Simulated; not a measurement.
# Infrared lines of GaN

GaN, cubic, space group Fm3̄m (No. 225); a = 4.181 Å. The modes were computed with LDA by linear response (a plane-wave cutoff of 420 eV and 14 × 14 × 14 k-points), at the computed lattice constants. Each line is drawn with a width of 10 cm⁻¹, chosen for the plot; the lines are those of transverse modes, and the longitudinal ones of polar modes lie higher.

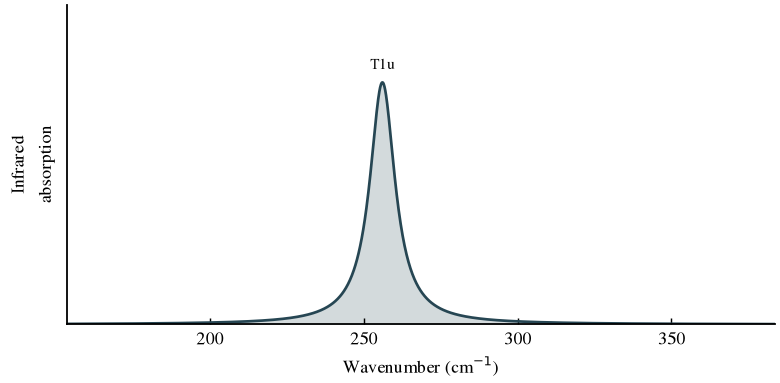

With two atoms in the primitive cell there are 3 optical modes. The two transverse ones lie at 256.1 cm⁻¹; the longitudinal one is lifted by its electric field. The vibrations raise the dielectric constant from 7.93 (electrons alone) to 52.2. By the Lyddane–Sachs–Teller relation the longitudinal partner of the single infrared mode then lies at 657 cm⁻¹.

GaN normally takes another structure (P6₃mc).

The run (DFPT phonons, LDA, GaN, 2 atoms, k-mesh 14×14×14, cutoff 420 eV) took 25 s on 2 threads of Intel Xeon 6975P-C (Granite Rapids), shared host.
